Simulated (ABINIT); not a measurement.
# Bands of BN along high-symmetry lines

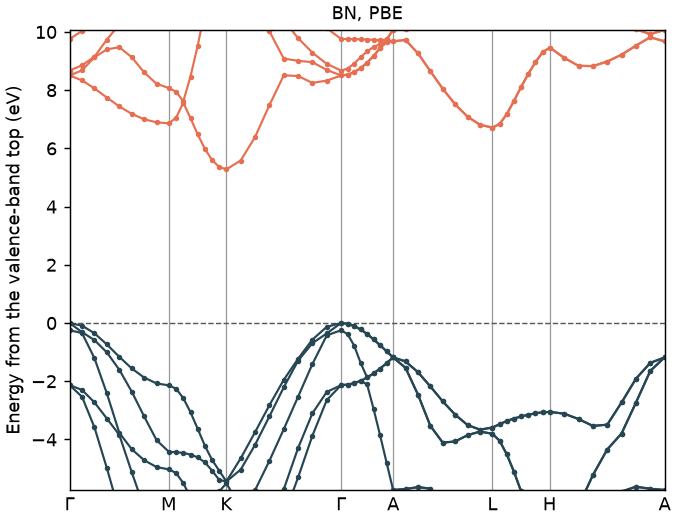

BN (space group P6₃mc, No. 186), with a = 2.536 Å and c = 4.199 Å. These bands were computed with PBE in ABINIT (a plane-wave cutoff of 980 eV). Dots are the computed points. Zero is the top of the valence band.

On the lines shown, the highest filled state is at Γ, the lowest empty one at K. That makes an indirect gap of 5.28 eV. Vertical transitions start at 8.41 eV, between Γ and M (about 25 % of the way from Γ). PBE as a rule gives too small a gap, so the measured one is probably larger.

Measured cost of this study's runs, whether or not they are used above (ABINIT, PBE, BN, 4 atoms, cutoff 36 Ha), all on 8 MPI ranks of Intel Xeon 6975P-C (Granite Rapids), shared host:

| run | k-mesh | wall time |
| --- | --- | --- |
| SCF | 9×9×6 | 4.3 s |
| bands | – | 5.1 s |

Each time is that of one step. Some steps read the files of earlier runs, which need not all be listed here.
